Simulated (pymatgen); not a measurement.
# Cu₂As₂O₇ seen with X-rays and with neutrons

Cu₂As₂O₇, monoclinic, space group C2/c (No. 15); a = 7.237 Å, b = 8.256 Å, c = 9.780 Å and β = 111.0°. The two patterns below are simulations from the same structure, for Co Kα₁ radiation (1.7890 Å) and neutrons of 1 Å (without magnetic scattering). The axis d doesn’t depend on the wavelength, so lines of the same planes stand at the same place.

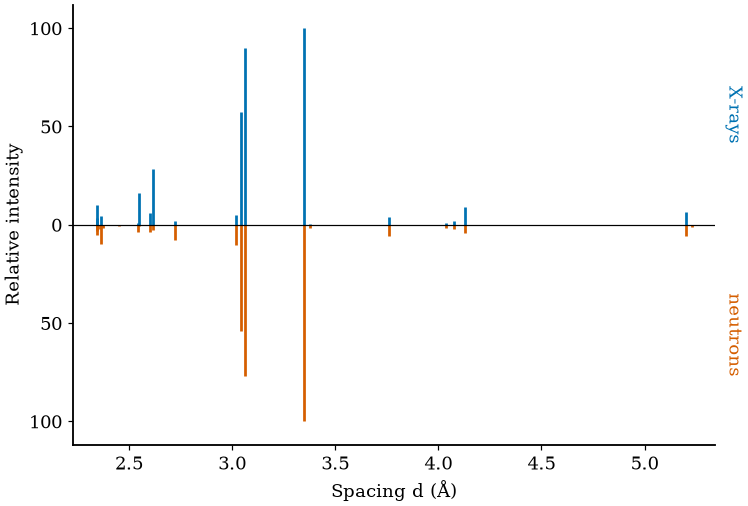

(202̄), at d = 3.350 Å, is the strongest line with both in the range shown. (220) goes from 29 % with X-rays to 3 % with neutrons. X-rays scatter from electrons, so As with 33 of them outweighs O with 8, and the atoms' scattering falls off towards small d. Neutrons scatter from nuclei, without such a fall-off, and with scattering lengths that have nothing to do with the number of electrons: 6.6 fm for As, 7.7 fm for Cu and 5.8 fm for O. Both patterns are scaled to their strongest line in the range shown, and some weak lines are left out.

Run times and hardware (pymatgen, Cu2As2O7), all on 1 thread of Arm Neoverse V1, shared host:

| run | wall time |
| --- | --- |
| X-ray powder pattern | 1.5 s |
| neutron powder pattern | 1.6 s |
